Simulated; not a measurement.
# Cr₂O₃: how its magnetic order melts

Eskolaite (Cr₂O₃) in the trigonal space group R3̄c; a = 4.957 Å and c = 13.592 Å. Exchange couplings were computed with PBEsol+U (a plane-wave cutoff of 420 eV and 8 × 8 × 8 k-points), with U = 3.5 eV on Cr d, in the antiferromagnetic state. A classical Heisenberg model with these couplings (pairs out to 6.5 Å, 864 spins in a periodic cell) was then sampled by Monte Carlo. The order parameter is 1 when all spins follow the pattern of the state that the couplings come from.

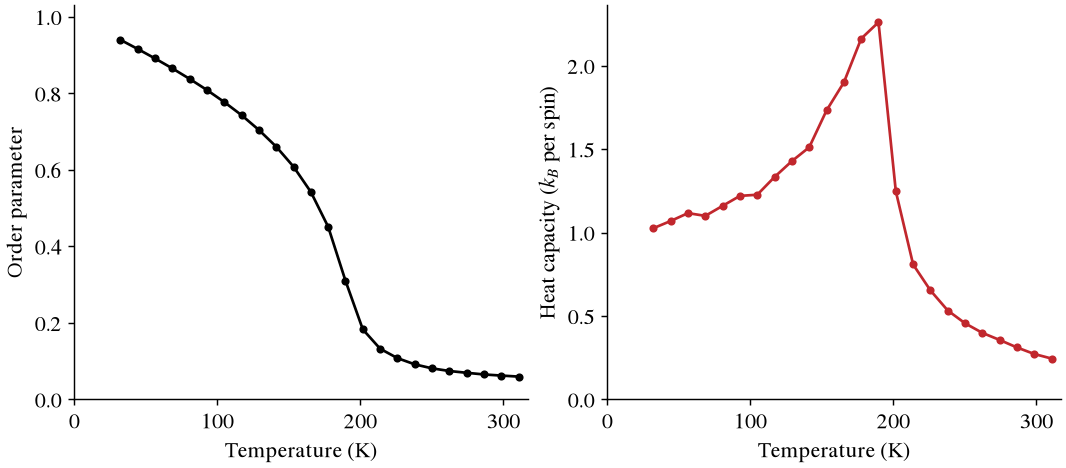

## Exercises

1. Read the transition temperature off the plots.
2. Mean-field theory with the same couplings gives 270 K. How far is that from the simulation, and why?

## Answers

1. The heat capacity is highest at 190 K, and the order parameter falls through one half at 171 K.
2. It lies 42 % above the peak. Mean-field theory leaves out fluctuations; the small cell also moves the peak down by a few per cent.

Above the transition the order parameter doesn't drop to zero, because the cell holds only 864 spins. The measured Néel temperature is about 307 K (arXiv:2307.11956); whether that order has the same pattern isn't checked here.

The run (SCF, exchange couplings and bands, from a saved state, PBEsol+U, spin-polarised, Cr2O3, 10 atoms, k-mesh 8×8×8, cutoff 420 eV) took 26 min on 8 threads of Arm Neoverse V2, shared host. The earlier runs whose files it reads are not counted.
